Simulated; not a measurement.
**C2HSi (doublet): correlated methods under varied settings**

Aim: run C2HSi (doublet) at one geometry under a spread of methods and options, and see what each costs and gives.

Method: the settings change from run to run; program: unnamed code, Gaussian basis.

17 further runs of the same task are left out: 6 that didn't finish, 11 set aside as unsound or not needed. Runs told in other sessions of the task aren't counted.

### 1 The system

The geometry is a PBE0/def2-TZVP stationary point (not a proven minimum).

4 atoms, charge 0, spin multiplicity 2.

Atoms are counted from 1 here; the program's logs count them from 0.

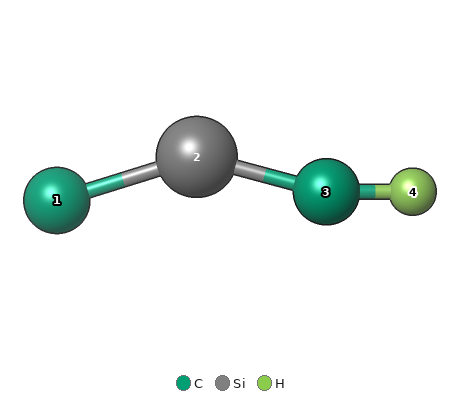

The geometry (carbon teal, silicon grey, hydrogen green); atoms are numbered from 1 in the order of the file.

### 2 NEVPT4(SD)(13,7)/STO-3G

File in.yaml:

```yaml
crystal:
  periodic: [false, false, false]
  atoms:
    - {symbol: C, position_ang: [-0.012455, -0.277117, 1.755797]}
    - {symbol: Si, position_ang: [-0.004451, 0.227208, 0.018184]}
    - {symbol: C, position_ang: [0.039031, -0.233056, -1.577710]}
    - {symbol: H, position_ang: [-0.192654, -0.251725, -2.628772]}
basis:
  gaussian: {orbitals: STO-3G}
magnetization: {spin_polarized: false, initial_magnetization: 1}
correlation: {method: fic_nevpt4_sd, electrons: outside_noble_gas, active_space: {window: {electrons: 13, orbitals: 7}, states: [{multiplicity: 2, weights: [0.5, 1, 0.5, 1]}]}}
```

The run is started by

```bash
$ dft run in.yaml --threads 1 --pin off --events-out ev --progress --plain --max-ram 2393MiB
```

The log of the run:

```text
Functional definition: HF
  name "HF"
  cite "Fock, Z. Phys. 61, 126 (1930) doi:10.1007/BF01340294"
  parent pbe
  exchange = exact_x
  correlation = 0
346 factors; integrals over basis functions are off by at most 2.5e-8 eV
mean field evaluation 1: about -9809.7545 eV, gradient 1.5e1 eV
mean field evaluation 2: about -9809.7672 eV, gradient 1.5e1 eV
mean field evaluation 4: about -9811.2323 eV, gradient 6.0e0 eV
mean field evaluation 8: about -9811.6431 eV, gradient 5.8e-1 eV
mean field evaluation 16: about -9811.7403 eV, gradient 2.8e-1 eV
mean field evaluation 32: about -9811.6936 eV, gradient 5.4e-1 eV
mean field evaluation 64: about -9810.9502 eV, gradient 1.1e-5 eV
mean field evaluation 96: about -9811.6627 eV, gradient 3.7e-1 eV
mean field -9811.77009354 eV, -360.5759002808 hartree, gradient 1.3e-6 eV, S^2 0.750000; 7 other end points of the search recorded, 0 dependent functions left out
reference -9811.77009354 eV, -360.5759002808 hartree; 14, 13 occupied and 6, 7 virtual orbitals, 346 factors
state -9810.55411533 eV, -360.5312139061 hartree
state -9809.13220657 eV, -360.4789597228 hartree
state -9807.47327938 eV, -360.4179952732 hartree
state -9806.86108377 eV, -360.3954974992 hartree
state -9810.55411533 eV, -360.5312139061 hartree; corrected -9817.76313820 eV, -360.7961406099 hartree
state -9809.13220657 eV, -360.4789597228 hartree; corrected -9814.02204429 eV, -360.6586579445 hartree
state -9807.47327938 eV, -360.4179952732 hartree; corrected -9814.87178934 eV, -360.6898854990 hartree
state -9806.86108377 eV, -360.3954974992 hartree; corrected -9814.45198730 eV, -360.6744580589 hartree
Total energy: -9814.93049845 eV, -360.6920430193 hartree
```

It took 1.3 s on 1 thread of Arm Neoverse V1, shared host.

From the report: 7 determinants; active occupations (of the averaged states) 2.00, 2.00, 2.00, 1.83, 1.83, 1.67, 1.67.

### 3 CISD/cc-pVDZ

File in.yaml:

```yaml
crystal:
  periodic: [false, false, false]
  atoms:
    - {symbol: C, position_ang: [-0.012455, -0.277117, 1.755797]}
    - {symbol: Si, position_ang: [-0.004451, 0.227208, 0.018184]}
    - {symbol: C, position_ang: [0.039031, -0.233056, -1.577710]}
    - {symbol: H, position_ang: [-0.192654, -0.251725, -2.628772]}
basis:
  gaussian: {orbitals: cc-pVDZ}
magnetization: {spin_polarized: false, initial_magnetization: 1}
hamiltonian: {pseudopotentials: {relativity: scalar}}
correlation: {active_space: {ras: {orbitals: [6, 1, 37], electrons: 13, max_holes: 2, max_particles: 2}, fixed_orbitals: true}}
```

The command is unchanged.

The log of the run:

```text
Functional definition: HF
  name "HF"
  cite "Fock, Z. Phys. 61, 126 (1930) doi:10.1007/BF01340294"
  parent pbe
  exchange = exact_x
  correlation = 0
495 factors; integrals over basis functions are off by at most 7.5e-4 eV
mean field evaluation 1: about -9941.7493 eV, gradient 2.7e1 eV
mean field evaluation 2: about -9941.7527 eV, gradient 2.7e1 eV
mean field evaluation 4: about -9944.6268 eV, gradient 7.1e0 eV
mean field evaluation 8: about -9945.3826 eV, gradient 7.5e-1 eV
mean field evaluation 16: about -9945.4620 eV, gradient 2.5e-4 eV
mean field evaluation 32: about -9945.4619 eV, gradient 5.9e-2 eV
mean field evaluation 64: about -9945.0829 eV, gradient 1.8e-2 eV
mean field evaluation 96: about -9945.3757 eV, gradient 1.3e0 eV
mean field evaluation 128: about -9945.4611 eV, gradient 2.4e-1 eV
mean field -9945.46197009 eV, -365.4889861245 hartree, gradient 3.5e-6 eV, S^2 0.750000; 9 other end points of the search recorded, 0 dependent functions left out
reference -9945.46197009 eV, -365.4889861245 hartree; 14, 13 occupied and 37, 38 virtual orbitals, 495 factors
state -9953.75969843 eV, -365.7939220165 hartree
Total energy: -9953.75969843 eV, -365.7939220165 hartree
Relativity: scalar
```

Run time: 9.5 s. Hardware: 1 thread of Arm Neoverse V1, shared host.

From the report: 128,582 determinants.

### 4 HF (ROHF)/6-31G*

File in.yaml:

```yaml
crystal:
  periodic: [false, false, false]
  atoms:
    - {symbol: C, position_ang: [-0.012455, -0.277117, 1.755797]}
    - {symbol: Si, position_ang: [-0.004451, 0.227208, 0.018184]}
    - {symbol: C, position_ang: [0.039031, -0.233056, -1.577710]}
    - {symbol: H, position_ang: [-0.192654, -0.251725, -2.628772]}
basis:
  gaussian: {orbitals: "6-31G*"}
magnetization: {spin_polarized: false, initial_magnetization: 1}
hamiltonian: {xc: hf, pseudopotentials: {relativity: scalar}}
output: {orbitals: {seedname: orbitals}}
```

The command is unchanged.

The log of the run:

```text
Functional definition: HF
  name "HF"
  cite "Fock, Z. Phys. 61, 126 (1930) doi:10.1007/BF01340294"
  parent pbe
  exchange = exact_x
  correlation = 0
484 factors; integrals over basis functions are off by at most 9.5e-4 eV
mean field evaluation 1: about -9941.4258 eV, gradient 2.5e1 eV
mean field evaluation 2: about -9941.4512 eV, gradient 2.5e1 eV
mean field evaluation 4: about -9943.9941 eV, gradient 6.7e0 eV
mean field evaluation 8: about -9944.6995 eV, gradient 1.0e0 eV
mean field evaluation 16: about -9944.7672 eV, gradient 2.3e-1 eV
mean field evaluation 32: about -9944.8053 eV, gradient 2.5e-5 eV
mean field evaluation 64: about -9944.5448 eV, gradient 1.4e0 eV
mean field evaluation 96: about -9944.6304 eV, gradient 6.3e-1 eV
mean field evaluation 128: about -9939.7959 eV, gradient 3.3e0 eV
mean field evaluation 160: about -9942.3809 eV, gradient 1.4e1 eV
mean field evaluation 192: about -9942.3821 eV, gradient 7.1e0 eV
mean field evaluation 224: about -9943.0745 eV, gradient 4.2e0 eV
mean field evaluation 256: about -9944.3680 eV, gradient 6.5e-2 eV
mean field evaluation 288: about -9944.7552 eV, gradient 2.9e-1 eV
mean field -9944.80531183 eV, -365.4648543784 hartree, gradient 1.1e-5 eV, S^2 0.750000; 3 other end points of the search recorded, 0 dependent functions left out
reference -9944.80531183 eV, -365.4648543784 hartree; 14, 13 occupied and 37, 38 virtual orbitals, 484 factors
Total energy: -9944.80531183 eV, -365.4648543784 hartree
Relativity: scalar
```

Wall time 1.7 s (1 thread of Arm Neoverse V1, shared host).

### 5 CASSCF(1,2)/6-31G

Changes to in.yaml since step 4:

```diff
@@ -8,5 +8,5 @@
 basis:
-  gaussian: {orbitals: "6-31G*"}
+  gaussian: {orbitals: 6-31G}
 magnetization: {spin_polarized: false, initial_magnetization: 1}
-hamiltonian: {xc: hf, pseudopotentials: {relativity: scalar}}
-output: {orbitals: {seedname: orbitals}}
+hamiltonian: {pseudopotentials: {relativity: scalar}}
+correlation: {active_space: {window: {electrons: 1, orbitals: 2}, states: [{multiplicity: 2, weights: [0.5, 1]}]}}
```

The command is unchanged.

The log of the run:

```text
Functional definition: HF
  name "HF"
  cite "Fock, Z. Phys. 61, 126 (1930) doi:10.1007/BF01340294"
  parent pbe
  exchange = exact_x
  correlation = 0
724 factors; integrals over basis functions are off by at most 9.7e-8 eV
mean field evaluation 1: about -9940.4951 eV, gradient 2.3e1 eV
mean field evaluation 2: about -9940.4990 eV, gradient 2.3e1 eV
mean field evaluation 4: about -9942.7599 eV, gradient 6.0e0 eV
mean field evaluation 8: about -9943.3558 eV, gradient 5.0e-1 eV
mean field evaluation 16: about -9943.3808 eV, gradient 1.4e-1 eV
mean field evaluation 32: about -9943.3484 eV, gradient 3.3e-1 eV
mean field evaluation 64: about -9942.8996 eV, gradient 4.6e-1 eV
mean field evaluation 96: about -9942.9202 eV, gradient 5.1e0 eV
mean field evaluation 128: about -9943.1337 eV, gradient 3.1e0 eV
mean field -9943.40439216 eV, -365.4133715302 hartree, gradient 5.2e-6 eV, S^2 0.750000; 9 other end points of the search recorded, 0 dependent functions left out
reference -9943.40439216 eV, -365.4133715302 hartree; 14, 13 occupied and 19, 20 virtual orbitals, 724 factors
state -9943.26602216 eV, -365.4082865265 hartree
state -9943.06919371 eV, -365.4010532145 hartree
an earlier search ended where averaged states of different weights were degenerate, so these states were given the mean of their weights and the orbitals were optimised with it; in the result, neighbours among these states lie up to 2.0e-1 eV apart
Total energy: -9943.16760793 eV, -365.4046698705 hartree
Relativity: scalar
```

Run time: 3 s. Hardware: 1 thread of Arm Neoverse V1, shared host.

From the report: 2 determinants; active occupations (of the averaged states) 0.50, 0.50.

### 6 CCSD/cc-pVDZ

File in.yaml:

```yaml
crystal:
  periodic: [false, false, false]
  atoms:
    - {symbol: C, position_ang: [-0.012455, -0.277117, 1.755797]}
    - {symbol: Si, position_ang: [-0.004451, 0.227208, 0.018184]}
    - {symbol: C, position_ang: [0.039031, -0.233056, -1.577710]}
    - {symbol: H, position_ang: [-0.192654, -0.251725, -2.628772]}
basis:
  gaussian: {orbitals: cc-pVDZ, point_charges: [{charge: 1.00, position_ang: [3.531, -0.942, 0.585]}]}
magnetization: {spin_polarized: true, initial_magnetization: 1}
hamiltonian: {xc: {name: PBE}}
correlation: {method: ccsd, electrons: outside_noble_gas}
```

Launched as before.

The log of the run:

```text
Functional definition: PBE
  name "PBE"
  cite "Perdew, Burke & Ernzerhof, Phys. Rev. Lett. 77, 3865 (1996) doi:10.1103/PhysRevLett.77.3865"
  parent pbe
  parameter kappa = 0.804
  parameter beta = 0.06672455060314922
  exchange = pbe_x(kappa = kappa, mu = beta*pi^2/3)
  correlation = pbe_c(beta = beta)
495 factors; integrals over basis functions are off by at most 7.5e-4 eV
mean field evaluation 1: about -9939.4833 eV, gradient 4.7e1 eV
mean field evaluation 2: about -9939.4786 eV, gradient 4.7e1 eV
mean field evaluation 4: about -9939.8898 eV, gradient 4.0e1 eV
mean field evaluation 8: about -9949.0454 eV, gradient 2.4e1 eV
mean field evaluation 16: about -9952.5628 eV, gradient 1.8e-2 eV
mean field evaluation 32: about -9952.3799 eV, gradient 2.1e0 eV
mean field evaluation 64: about -9950.3553 eV, gradient 3.2e0 eV
mean field evaluation 96: about -9922.5166 eV, gradient 5.3e1 eV
mean field evaluation 128: about -9935.3312 eV, gradient 2.6e1 eV
mean field -9952.56281630 eV, -365.7499374095 hartree, gradient 2.5e-6 eV, S^2 1.034475; 10 other end points of the search recorded, 0 dependent functions left out
7 core orbitals not correlated: weight in the atoms' cores, before any rotation towards them, 1.000 or more for the frozen orbitals, at most 0.000 for the correlated occupied ones
reference -9929.26382973 eV, -364.8937154458 hartree; 7, 6 occupied and 37, 38 virtual orbitals, 495 factors
second order -10.34285310 eV of doubles, -0.81828721 eV of singles
cycle   1  -9.44202024 eV  change     1.0e0 eV  update   2.0e-1
cycle   2  -10.20444009 eV  change   -7.6e-1 eV  update   1.0e-1
cycle   3  -10.37631663 eV  change   -1.7e-1 eV  update   2.5e-2
cycle   4  -10.41583922 eV  change   -4.0e-2 eV  update   1.5e-2
cycle   5  -10.43541033 eV  change   -2.0e-2 eV  update   8.4e-3
cycle   6  -10.43436032 eV  change    1.1e-3 eV  update   4.8e-3
cycle   7  -10.43343347 eV  change    9.3e-4 eV  update   2.8e-3
cycle   8  -10.43512690 eV  change   -1.7e-3 eV  update   1.7e-3
cycle   9  -10.43486806 eV  change    2.6e-4 eV  update   1.2e-3
cycle  10  -10.43376522 eV  change    1.1e-3 eV  update   8.1e-4
cycle  11  -10.43385769 eV  change   -9.2e-5 eV  update   5.7e-4
cycle  12  -10.43303164 eV  change    8.3e-4 eV  update   4.1e-4
cycle  13  -10.43325839 eV  change   -2.3e-4 eV  update   2.7e-4
cycle  14  -10.43318208 eV  change    7.6e-5 eV  update   1.8e-4
cycle  15  -10.43303390 eV  change    1.5e-4 eV  update   1.3e-4
cycle  16  -10.43305012 eV  change   -1.6e-5 eV  update   9.9e-5
cycle  17  -10.43295847 eV  change    9.2e-5 eV  update   7.7e-5
cycle  18  -10.43295487 eV  change    3.6e-6 eV  update   5.9e-5
cycle  19  -10.43297516 eV  change   -2.0e-5 eV  update   4.2e-5
cycle  20  -10.43296275 eV  change    1.2e-5 eV  update   2.9e-5
cycle  21  -10.43297310 eV  change   -1.0e-5 eV  update   2.2e-5
cycle  22  -10.43297100 eV  change    2.1e-6 eV  update   1.5e-5
cycle  23  -10.43296869 eV  change    2.3e-6 eV  update   1.3e-5
WARN: the results are in doubt because among natural orbitals full CI differs from the method by -0.334 eV
Total energy: -9939.69679842 eV, -365.2771199733 hartree
In doubt: among natural orbitals full CI differs from the method by -0.334 eV
```

Run time: 10 s. Hardware: 1 thread of Arm Neoverse V1, shared host.

From the report: ⟨S²⟩ of the determinant 1.034 (pure doublet: 0.75); correlation -10.4330 eV; T1 0.023; largest double amplitude 0.13. The orbitals are Kohn-Sham ones, so correlation energy and T1 don't compare with those on Hartree-Fock orbitals. The program marks this result as in doubt; its last lines say why.

(Part 1 of 2 ends here.)
